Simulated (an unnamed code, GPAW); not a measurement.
# Polarisability and absorbance of two-dimensional WS2 (model structure), part 2 of 2

A sheet has no bulk dielectric constant, so the results for WS2 (model structure) are given per area. The cell was made here by substitution or stacking, whether or not such a phase is known. The cell is first relaxed with the unnamed code.

GPAW 26.7.0; DFT, PBE, plane-wave PAW (GPAW data sets), scalar-relativistic, RPA, optical limit.

So far: Starting point; Relaxation.

## (3) Ground state

The self-consistent density comes first; it also tells whether there is a gap, which decides the occupations and the need for a Drude term.

This step: DFT, PBE, plane-wave PAW (GPAW data sets), scalar-relativistic, ground state (GPAW 26.7.0).

The cell differs from the one that the last finished run ended in (c 30.036 → 19.057 Å).

The input, gs.py:

```python
from ase import Atoms
from ase.dft.bandgap import bandgap
from gpaw import GPAW, PW, FermiDirac

atoms = Atoms(['W', 'S', 'S'],
              cell=[[3.212418857024, 0.000000000000, 0.000000000000],
                    [1.606209428512, 2.782036337779, 0.000000000000],
                    [0.000000000000, 0.000000000000, 19.057498330000]],
              scaled_positions=[[0.333333333333, 0.333333333333, 0.500000000000],
                                [0.000000000000, 1.000000000000, 0.417318153900],
                                [0.666666666667, 0.666666666667, 0.582681846100]],
              pbc=[True, True, False])
atoms.calc = GPAW(mode=PW(500), xc='PBE', kpts={'size': (8, 8, 1), 'gamma': True},
                  occupations=FermiDirac(0.05), maxiter=150, txt='gs.txt')
print('energy (eV)', atoms.get_potential_energy())
print('Fermi level (eV)', atoms.calc.get_fermi_level())
print('valence electrons', atoms.calc.get_number_of_electrons())
print('gap (eV)', bandgap(atoms.calc, output=None)[0])
print('direct gap (eV)', bandgap(atoms.calc, direct=True, output=None)[0])
atoms.calc.write('gs.gpw')
```

The run is started by

```sh
OMP_NUM_THREADS=1 python gs.py
```

Numbers of over 12 decimals in the logs are rounded to 6 here.

Log:

```text
__  _  _
 | _ |_)|_||  |
 |__||  | ||/\| - 26.7.0

Versions:
  Python: 3.12.14
  ASE:    3.29.0
  Numpy:  2.5.5
  Scipy:  1.18.1
  Libxc:  7.0.0

Input parameters:
  mode=PW(ecut=500.0),
  kpts=MonkhorstPack(size=(8, 8, 1), gamma=True),
  maxiter=150,
  occupations=Occupations(name='fermi-dirac', width=0.05, fixmagmom=False),
  xc=XC(name='PBE')

Diagonalizing LCAO Hamiltonian
Converting LCAO to pw mode

            S

       W
         S

Atoms  # Å, Bohr magnetons
|   | symbol |        x |        y |         z |    initial magnetic moments |
| 0 |      W | 1.606209 | 0.927345 |  9.528749 | ( 0.0000,  0.0000,  0.0000) |
| 1 |      S | 1.606209 | 2.782036 |  7.953040 | ( 0.0000,  0.0000,  0.0000) |
| 2 |      S | 3.212419 | 1.854691 | 11.104458 | ( 0.0000,  0.0000,  0.0000) |

Unit cell  # Å
| periodic |        x |        y |         z |   lengths |    angles |
|      yes | 3.212419 | 0.000000 |  0.000000 |  3.212419 | 90.000000 |
|      yes | 1.606209 | 2.782036 |  0.000000 |  3.212419 | 90.000000 |
|       no | 0.000000 | 0.000000 | 19.057498 | 19.057498 | 60.000000 |

Number of symmetries: 6
Symmetry operations  # r_c * U_cc + t_c -> r_c
|   | kind |            matrix            |
| 0 |  E   |  1, 0, 0,  0, 1, 0,  0, 0, 1 |
| 1 |  σ   |  1,-1, 0,  0,-1, 0,  0, 0, 1 |
| 2 |  σ   |  0, 1, 0,  1, 0, 0,  0, 0, 1 |
| 3 |  C3  |  0,-1, 0,  1,-1, 0,  0, 0, 1 |
| 4 |  C3  | -1, 1, 0, -1, 0, 0,  0, 0, 1 |
| 5 |  σ   | -1, 0, 0, -1, 1, 0,  0, 0, 1 |

BZ-sampling:
  Number of BZ points: 64
  Number of IBZ points: 10

  Monkhorst-Pack size: [8, 8, 1]
  Monkhorst-Pack shift: [0.0625, 0.0625, 0.0]

K-points  # in reciprocal-cell coordinates
|   |                                coordinates |     weight |
| 0 | (  0.00000000,   0.00000000,   0.00000000) | 0.01562500 |
| 1 | (  0.12500000,   0.12500000,   0.00000000) | 0.09375000 |
| 2 | (  0.25000000,   0.12500000,   0.00000000) | 0.09375000 |
| 3 | (  0.25000000,   0.25000000,   0.00000000) | 0.09375000 |
| 4 | (  0.37500000,  -0.25000000,   0.00000000) | 0.09375000 |
| 5 | (  0.37500000,   0.25000000,   0.00000000) | 0.18750000 |
| 6 | (  0.37500000,   0.37500000,   0.00000000) | 0.09375000 |
| 7 | (  0.50000000,   0.25000000,   0.00000000) | 0.09375000 |
| 8 | (  0.50000000,   0.37500000,   0.00000000) | 0.18750000 |
| 9 | (  0.50000000,   0.50000000,   0.00000000) | 0.04687500 |

Plane wave coefficients: 4344
Cutoff: 500.0 eV

Spin-components: 1 (collinear spins)
Bands:           20
Projectors:      16
Spin-degeneracy: 2
Datatype:        complex128

Parallelization:
  kpt:    1
  domain: 1
  band:   1

Density:
  Valence electrons: 26.0
  Components: 1
  Grid points: [ 18  18 100]
  Charge: 0.0  # |e|

Potential:
  Grid points: [ 18  18 100]

species:
  W:
    name:    Tungsten
    id:
    Z:       74.0
    valence: 14
    core:    60
    charge:  0.0  # [|e|]
    compensation charges:
      type: gauss
      rc: 0.40  # [Å]
      lmax: 2
    cutoffs:
      filter: 2.36  # [Å]
      core: 3.02  # [Å]
    projectors
    | kind |    occ | energy [eV] | rcut [Å] |
    |   5s |  2.000 |     -78.830 |    1.344 |
    |   6s |  2.000 |      -5.697 |    1.344 |
    |   5p |  6.000 |     -43.233 |    1.355 |
    |   6p |  0.000 |      -1.367 |    1.355 |
    |   5d |  4.000 |      -4.494 |    1.228 |
    |    d |        |      22.717 |    1.228 |

    Using partial waves for W as LCAO basis

  S:
    name:    Sulfur
    id:
    Z:       16.0
    valence: 6
    core:    10
    charge:  0.0  # [|e|]
    compensation charges:
      type: gauss
      rc: 0.24  # [Å]
      lmax: 2
    cutoffs:
      filter: 1.77  # [Å]
      core: 1.66  # [Å]
    projectors
    | kind |    occ | energy [eV] | rcut [Å] |
    |   3s |  2.000 |     -17.254 |    0.974 |
    |   3p |  4.000 |      -7.008 |    0.979 |
    |    s |        |       9.957 |    0.974 |
    |    p |        |      20.203 |    0.979 |
    |    d |        |       0.000 |    0.900 |

    Using partial waves for S as LCAO basis

Reference energy: -460486.911450  # eV

eigensolver:
  PPCG
  Converge bands: occupied
  niter=2

density mixing:
  MSR1-Mixer
  Pratt-step length: 0.05
  Maximum mixing coefficient: 0.75
  Old densities: 10
  SVD Regularization: 0.005
  Good broyden scale: 1.0
  Trust region scale: 1.0
  Backstep threshold: 4.0
  History deletion threshold: 6.0
  Fourier metric: weight=20.0, sigma=0.015

occupation numbers:
  Fermi-Dirac:
    width: 0.0500  # eV

poisson solver:
  ecut: 4000.0  # eV

xc functional:
  name: PBE with 2 nearest neighbor stencil

convergence criteria:
- Maximum [total energy] change in last 3 cyles: 0.0005 eV / valence electron
- Maximum integral of absolute [dens]ity change: 0.0001 electrons / valence electron
- Maximum integral of absolute [eigenst]ate change: 4e-08 eV^2 / valence electron
maximum number of iterations: 150

SCF iterations
|iter     |      energy | eigst |  dens |
|iter:   1||  -21.706604 | +0.20 |       |
|iter:   2||  -21.649093 | -1.38 | -1.17 |
|iter:   3||  -21.378751 | -1.50 | -1.22 |
|iter:   4||  -21.346872 | -2.00 | -1.55 |
|iter:   5||  -21.345484 | -2.82 | -1.87 |
|iter:   6||  -21.344094c| -3.21 | -2.11 |
|iter:   7||  -21.344099c| -4.16 | -3.02 |
|iter:   8||  -21.344103c| -4.65 | -3.62 |
|iter:   9||  -21.344102c| -5.16 | -4.27c|
|iter:  10||  -21.344102c| -5.52 | -4.97c|
|iter:  11||  -21.344102c| -5.95 | -5.38c|
|iter:  12||  -21.344102c| -6.30 | -6.05c|
|iter:  13||  -21.344102c| -6.79 | -6.27c|
|iter:  14||  -21.344102c| -7.16 | -6.62c|
|iter:  15||  -21.344102c| -7.53c| -6.68c|

Converged in 15 steps
Energy contributions relative to reference atoms: (reference = -460486.911450)

Energy contributions:
  Kinetic:          13.190209
  Coulomb:         -15.491959
  Zero:              0.125793
  External:          0.000000
  Xc:              -19.159092
  Entropy:          -0.018107
  Spinorbit:         0.000000
  ----------------------------
  Free energy:     -21.353156
  Extrapolated:    -21.344102

dipole moment: (-16.992625, -9.810697, 0.000022)  # |e|*Ang

Fermi level: -0.477
Eigenvalues  # (at kpt = [0.000, 0.000, 0.000])
| band index |      eig [eV] | occ [0-2] |
|          0 |       -75.307 |     2.000 |
|        ... |               |           |
|          7 |        -4.681 |     2.000 |
|          8 |        -4.681 |     2.000 |
|          9 |        -3.729 |     2.000 |
|         10 |        -1.357 |     2.000 |
|         11 |        -1.326 |     2.000 |
|         12 |        -1.326 |     2.000 |
|         13 |        -1.092 |     2.000 |
|         14 |        -1.092 |     2.000 |
|         15 |         2.864 |     0.000 |
|         16 |         2.864 |     0.000 |
|         17 |         3.731 |     0.000 |
|         18 |         3.953 |     0.000 |
|         19 |         4.688 |     0.000 |

No gap
No difference between direct/indirect transitions
vacuum-level: 4.370  # V

--- standard output ---
energy (eV) -21.344102
Fermi level (eV) -0.476838
valence electrons 26.0
gap (eV) 0.0
direct gap (eV) 0.0
```

Numbers from this step:

```
energy       : -21.34 eV
Fermi energy : -0.4768 eV
electrons    : 26
```

There are states at the Fermi level within the smearing, so the occupations stay smeared and the carriers get a Drude term.

## (4) Bands for the response

The response needs many more empty bands than the density does.

This step: DFT, PBE, plane-wave PAW (GPAW data sets), scalar-relativistic, bands at fixed density (GPAW 26.7.0).

The input, nscf.py:

```python
from ase.dft.bandgap import bandgap
from gpaw import GPAW, FermiDirac

calc = GPAW('gs.gpw').fixed_density(kpts={'size': (20, 20, 1), 'gamma': True}, nbands=52, convergence={'bands': 46},
                                    occupations=FermiDirac(0.05), txt='nscf.txt')
print('gap (eV)', bandgap(calc, output=None)[0])
print('direct gap (eV)', bandgap(calc, direct=True, output=None)[0])
print('top band over the Fermi level (eV)', min(calc.get_eigenvalues(kpt=k)[45] for k in range(len(calc.get_ibz_k_points()))) - calc.get_fermi_level())
calc.write('full.gpw', mode='all')
```

The run is started by

```sh
OMP_NUM_THREADS=1 python nscf.py
```

Log:

```text
Diagonalizing LCAO Hamiltonian
Converting LCAO to pw mode
convergence criteria:
- Maximum integral of absolute [eigenst]ate change: 4e-08 eV^2 / valence electron
maximum number of iterations: 150

SCF iterations
|iter     |      energy | eigst |  dens |
|iter:   1||             | +3.44 |       |
|iter:   2||             | +2.03 |       |
|iter:   3||             | +1.05 |       |
|iter:   4||             | -0.03 |       |
|iter:   5||             | -1.03 |       |
|iter:   6||             | -1.87 |       |
|iter:   7||             | -2.66 |       |
|iter:   8||             | -3.39 |       |
|iter:   9||             | -4.09 |       |
|iter:  10||             | -4.72 |       |
|iter:  11||             | -5.25 |       |
|iter:  12||             | -5.63 |       |
|iter:  13||             | -5.95 |       |
|iter:  14||             | -6.23 |       |
|iter:  15||             | -6.47 |       |
|iter:  16||             | -6.75 |       |
|iter:  17||             | -6.92 |       |
|iter:  18||             | -7.08 |       |
|iter:  19||             | -7.24 |       |
|iter:  20||             | -7.47c|       |
SCF steps: 20
  __  _  _
 | _ |_)|_||  |
 |__||  | ||/\| - 26.7.0

Versions:
  Python: 3.12.14
  ASE:    3.29.0
  Numpy:  2.5.5
  Scipy:  1.18.1
  Libxc:  7.0.0

Input parameters:
  mode=PW(ecut=500.0),
  convergence={'bands': 46},
  gpts=array([ 18,  18, 100]),
  kpts=MonkhorstPack(size=(20, 20, 1), gamma=True),
  maxiter=150,
  nbands=52,
  occupations=Occupations(name='fermi-dirac', width=0.05, fixmagmom=False),
  parallel={},
  xc=XC(name='PBE')

--- standard output ---
gap (eV) 0.0
direct gap (eV) 0.0
top band over the Fermi level (eV) 17.556443
```

## (5) Dielectric function, RPA

Local fields let the induced charge screen the field inside the cell, which as a rule lowers ε, most along directions where the density is uneven.

This step: DFT, PBE, plane-wave PAW (GPAW data sets), scalar-relativistic, RPA, optical limit (GPAW 26.7.0).

The input, df.py:

```python
from gpaw.response.df import DielectricFunction

df = DielectricFunction('full.gpw', frequencies={'type': 'nonlinear', 'domega0': 0.03, 'omega2': 8},
                        ecut=60,
                        eta=0.2,
                        nbands=46,
                        truncation='2D',
                        rate=0.1,
                        txt='df.txt')
for direction in ['x', 'z']:
    df.get_polarizability(xc='RPA', direction=direction, filename=f'df_{direction}.csv')
```

The run is started by

```sh
OMP_NUM_THREADS=1 python df.py
```

Log:

```text
Using integrator: PointIntegrator
NonLinearFrequencyDescriptor(from 0.000 to 98.221 eV, 539 points)
Nonperiodic BCs:  [False False  True]
Using integrator: PointIntegrator
NonLinearFrequencyDescriptor(from 0.000 to 98.221 eV, 539 points)
Nonperiodic BCs:  [False False  True]
Using integrator: PointIntegrator

Calculating chi0 body with:
    Ground state adapter containing:
    Number of spins: 1
    Number of kpoints: 400
    Number of irreducible kpoints: 44
    Number of completely occupied states: 12
    Number of partially occupied states: 15

    Linear response parametrization:
    q_c: [0.0, 0.0, 0.0]
    Number of frequency points: 539
    Planewave cutoff: 60.0
    Number of bands: 46
    Number of planewaves: 169
    Broadening (eta): 0.2

Integrating chi0 body.

Symmetries of q_c:
    Direct symmetries (Uq -> q): 6
    Indirect symmetries (TUq -> q): 6
In total 12 allowed symmetries.

44 groups of equivalent kpoints. 89.0% reduction.

Integral kind: spectral function

Calculating chi0 optical extensions with:
    Ground state adapter containing:
    Number of spins: 1
    Number of kpoints: 400
    Number of irreducible kpoints: 44
    Number of completely occupied states: 12
    Number of partially occupied states: 15

    Linear response parametrization:
    Number of frequency points: 539
    Planewave cutoff: 60.0
    Number of bands: 46
    Number of planewaves: 169
    Broadening (eta): 0.2
Integrating chi0 head and wings.

Symmetries of q_c:
    Direct symmetries (Uq -> q): 6
    Indirect symmetries (TUq -> q): 6
In total 12 allowed symmetries.

44 groups of equivalent kpoints. 89.0% reduction.

Integral kind: spectral function wings

Calculating drude chi0 with:
    Number of frequency points:539
    Plasma frequency decay rate: 0.1 eV

    Ground state adapter containing:
    Number of spins: 1
    Number of kpoints: 400
    Number of irreducible kpoints: 44
    Number of completely occupied states: 12
    Number of partially occupied states: 15

Symmetries of q_c:
    Direct symmetries (Uq -> q): 6
    Indirect symmetries (TUq -> q): 6
In total 12 allowed symmetries.

44 groups of equivalent kpoints. 89.0% reduction.

Integral kind: intraband
Plasma frequency:
[[2.46+0.j 0.  +0.j 0.  +0.j]
 [0.  +0.j 2.46+0.j 0.  -0.j]
 [0.  +0.j 0.  -0.j 0.02-0.j]]
```

Read-outs, printed or worked out from the files:

| Property | Result |
| --- | --- |
| strongest absorbance peak | 6.812 eV |
| peak absorbance | 15.93 % |

Some rows of df_x.csv (energy; Re and Im without local fields; Re and Im with them):

```text
0.000000, 970.187915, 0.000000, 969.753826, 0.000000
0.460735, -29.260310, 33.109635, -29.607079, 32.974208
0.943989, -4.851114, 14.545125, -4.998287, 14.255544
1.451455, -5.418821, 7.050153, -5.539393, 7.099848
1.984998, -1.250058, 3.277598, -1.481698, 3.306413
2.546682, 0.489545, 2.813890, 0.217485, 2.772689
3.138794, 1.387452, 2.716893, 1.098833, 2.628742
3.763875, 1.619727, 2.670176, 1.352471, 2.558538
4.424758, 2.891592, 3.048662, 2.519201, 2.881554
5.124608, 1.840838, 5.503917, 1.689796, 4.979304
5.866977, 0.413171, 4.373283, 0.454885, 3.919779
6.655862, -0.565366, 4.406088, -0.376425, 4.349099
7.495775, -1.656620, 2.722686, -1.712452, 2.733565
8.391833, -0.446883, 1.975468, -0.628026, 1.839306
9.349861, -0.846495, 2.003427, -0.974342, 1.900448
10.376517, -0.828912, 1.928645, -1.051156, 1.681765
11.479449, -1.069644, 1.811195, -1.111387, 1.399053
12.667487, -1.004980, 1.516819, -0.844944, 0.953649
13.950874, -1.170468, 1.077308, -0.835743, 0.803215
```

The absorbance of the free sheet, E ∥ x has structure finer than the step of the table below, so its rows give means over 0.5 eV, whole bins alone (the curve runs from 0.305 to 15.0 eV). Peaks (eV: height): 1.11: 8.82, 5.17: 14.0, 6.82: 15.9, 9.02: 11.6.

Table of absorbance of the free sheet, E ∥ x by photon energy; means over each step:

```tsv
photon energy (eV)	absorbance of the free sheet, E ∥ x (%)
1.0	8.04
1.5	6.00
2.0	4.15
2.5	4.31
3.0	4.73
3.5	5.55
4.0	5.80
4.5	8.14
5.0	12.4
5.5	13.2
6.0	13.1
6.5	15.2
7.0	14.7
7.5	11.4
8.0	8.82
8.5	9.52
9.0	11.2
9.5	10.2
10.0	10.3
10.5	9.72
11.0	9.60
11.5	9.20
12.0	7.64
12.5	7.00
13.0	7.42
13.5	7.29
14.0	6.67
14.5	6.69
```

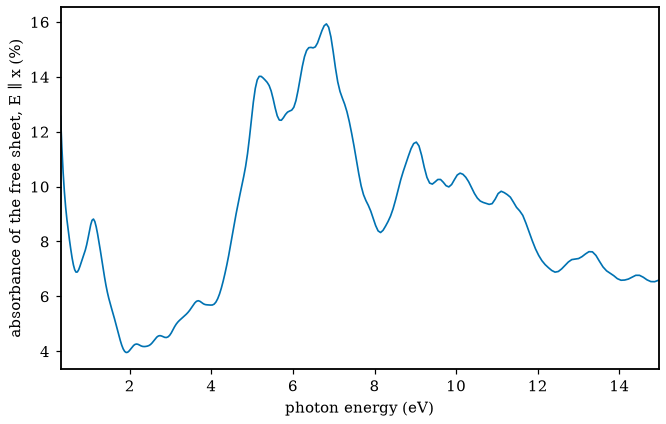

Absorbance of the free sheet, E ∥ x, plotted against photon energy.

The Im polarisability per area by photon energy; read off at these points:

```tsv
photon energy (eV)	E ∥ x (Å)	E ∥ z (Å)
1.0	14.2	0.00291
2.0	3.31	0.00233
3.0	2.54	0.00877
4.0	2.37	0.0123
5.0	4.60	0.0200
5.2	4.96	0.0228
6.0	3.88	0.0341
7.0	3.92	0.0454
8.0	1.88	0.0560
9.0	2.30	0.0668
10.0	1.82	0.0633
11.0	1.53	0.0658
12.0	1.07	0.111
13.0	0.965	0.106
14.0	0.796	0.177
```

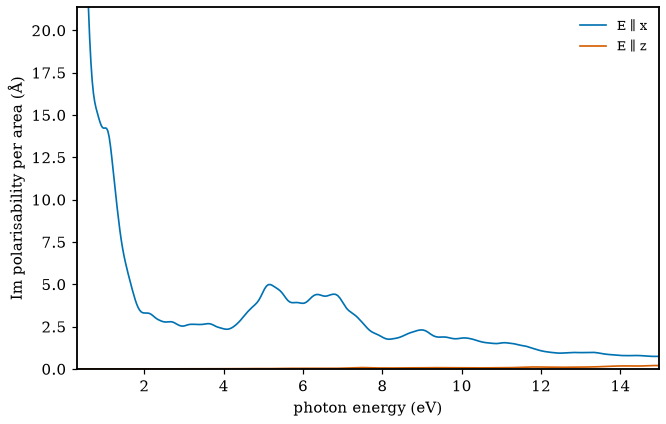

Im polarisability per area against photon energy. Below 1 eV the curve runs off the scale.

Table of Re polarisability per area by photon energy:

```tsv
photon energy (eV)	E ∥ x (Å)	E ∥ z (Å)
1	-4.72	0.374
2	-1.40	0.380
3	0.934	0.387
4	1.66	0.394
5	2.32	0.403
6	0.490	0.406
7	-1.49	0.434
8	-1.20	0.409
9	-0.806	0.427
10	-0.884	0.426
11	-0.938	0.464
12	-1.11	0.465
13	-0.830	0.503
14	-0.824	0.522
```

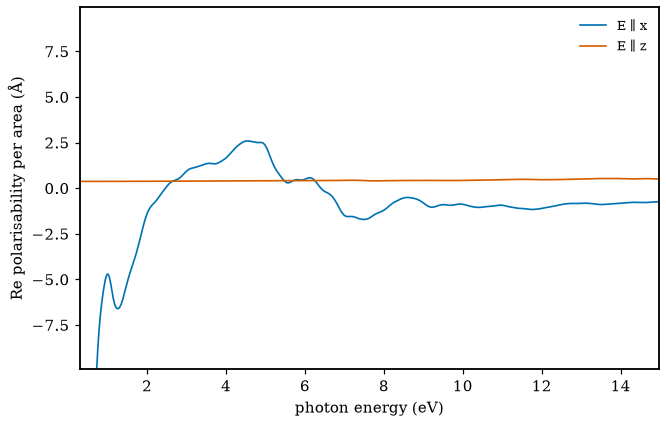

Re polarisability per area against photon energy. Below 1 eV the curve runs off the scale.

## (6) Results

```json
{
 "strongest absorbance peak": "6.81 eV",
 "peak absorbance": "15.9 %"
}
```

In words: At this level (PBE, RPA) the WS2 sheet is metallic or nearly so and absorbs 4.2 % of green light at normal incidence. In the base run the highest peak of the absorbance, the carriers’ rise at the lowest energies apart, is 15.9 % of normally incident light, at 6.81 eV (E ∥ x, up to 15 eV). The carriers' damping of 0.1 eV is typed, not computed; it shapes the response at the lowest energies. The run has no spin polarisation; magnetic order or correlation, untested here, could change the spectrum. Spin-orbit coupling is left out although heavy atoms are present. The sum runs over mesh points, so small or evenly spaced maxima can still be ripples of the mesh. GPAW gives the polarisability directly, with the Coulomb interaction cut off across the sheet. In this version of GPAW the matrix elements of the optical limit are incomplete, which can lower ε − 1 by up to a tenth where first-row anions or d states rule, and shift it by more in d metals. GPAW's carrier term has the form −ωp²/(ω + i·rate)², which damps like twice the rate and fails at low energy, so the curves leave the lowest energies out.

[Machine, clock and banner lines and Python warnings are left out of the logs.]

[Logs are printed without paths, hosts, clocks, repeated set-up lines and the standing remarks that a program may print on its own settings, such as how far it seeks lower states.]

[Hosts, paths, dates, database ids (printed as entryN), source tags and the programs' standing remarks are cut or masked in the printed files.]
